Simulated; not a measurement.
# Band structures of MoS₂ and WS₂

MoS₂ and WS₂ in single layers of one structure, both from a PBE calculation by the program. They differ in one element alone, Mo and W, which stand in one column of the periodic table. Each panel has its zero at its own valence-band top.

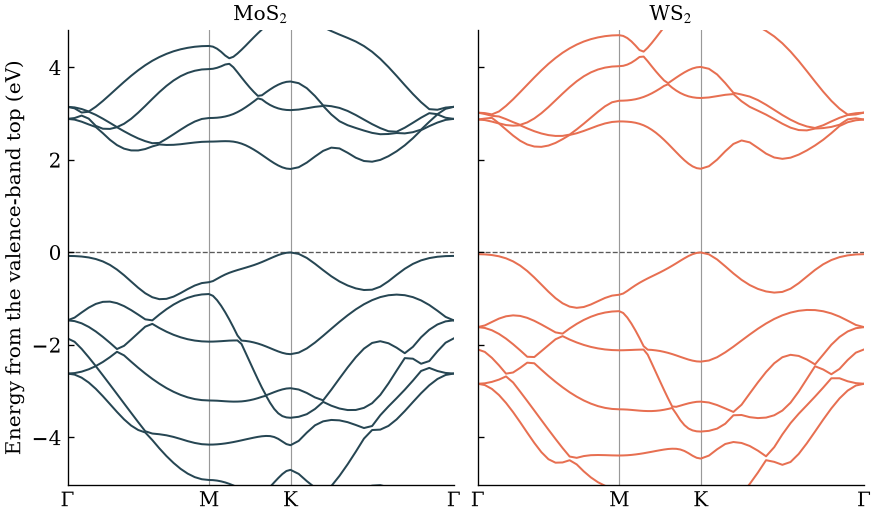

```
compound  a (Å)  gap on the path (eV)    kind  valence top  conduction bottom
    MoS₂   3.14                  1.80  direct            K                  K
     WS₂   3.19                  1.81  direct            K                  K
```

From MoS₂ to WS₂ the gap rises, from 1.80 to 1.81 eV. Both gaps are direct on this path. Spin–orbit coupling is left out, which matters most for the heaviest of them.

Run times and hardware (PBE, 3 atoms, k-mesh 10×10×1, cutoff 420 eV), on shared hosts:

| run | formula | dense mesh | hardware | wall time |
| --- | --- | --- | --- | --- |
| SCF, optical response and bands | MoS2 | 21×21×1 | 2 threads of Intel Xeon at 2.80GHz (Skylake/Cascade Lake) | 90 s |
| SCF and bands | WS2 | – | 4 threads of Arm Neoverse V2 | 3.8 s |
